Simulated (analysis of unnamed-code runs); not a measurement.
# Potential alignment for V_F in NaF, charge +1

An F vacancy in NaF (Fm3̄m), in a supercell of 54 atoms by PBEsol in GPAW. The plot shows how the electrostatic potential at each atom differs from that in the perfect host once the defect carries the charge +1, beside the potential of a point charge in the host's dielectric, repeated with the cell.

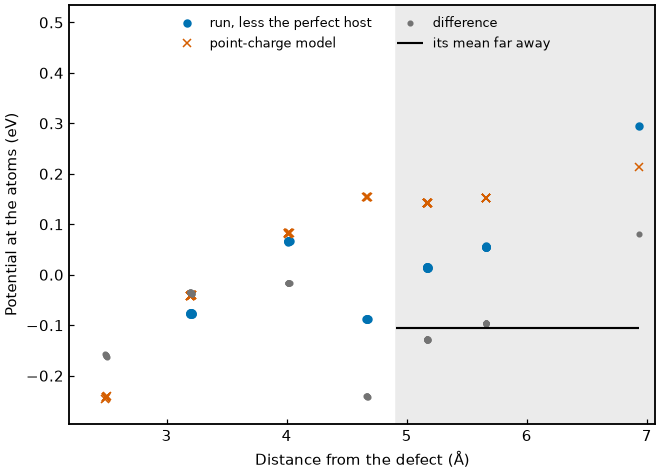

Near the defect the model needn't fit, since the charge is spread out and the atoms there have moved; far away the two should differ by a constant alone. The shaded range begins at 4.9 Å, the radius of the largest sphere that fits into the cell around the defect. Over the 21 atoms there the difference averages −0.106 eV, with a spread of 0.044 eV. The correction to the formation energy is the model's energy plus the charge times that shift: 0.450 + (+1) × (−0.106) = 0.344 eV. The marks of six atoms near the defect lie partly outside the plot.

Values given without a source come from calculations.

Measured cost of this study's runs, whether or not they are used above, on shared hosts:

| program | run | level | formula | atoms | charge | k-mesh | cutoff | hardware | wall time |
| --- | --- | --- | --- | --- | --- | --- | --- | --- | --- |
| unnamed code | relaxation of atoms | PBEsol | Na27F26 | 53 | -1 | 1×1×1 | 420 eV | 4 threads of Arm Neoverse N1 | 54 s |
| unnamed code | relaxation of atoms | PBEsol, spin-polarised | Na27F26 | 53 | 0 | 1×1×1 | 420 eV | 4 threads of Arm Neoverse N1 | 1.8 min |
| unnamed code | relaxation of atoms | PBEsol | Na27F26 | 53 | +1 | 1×1×1 | 420 eV | 4 threads of Arm Neoverse N1 | 54 s |
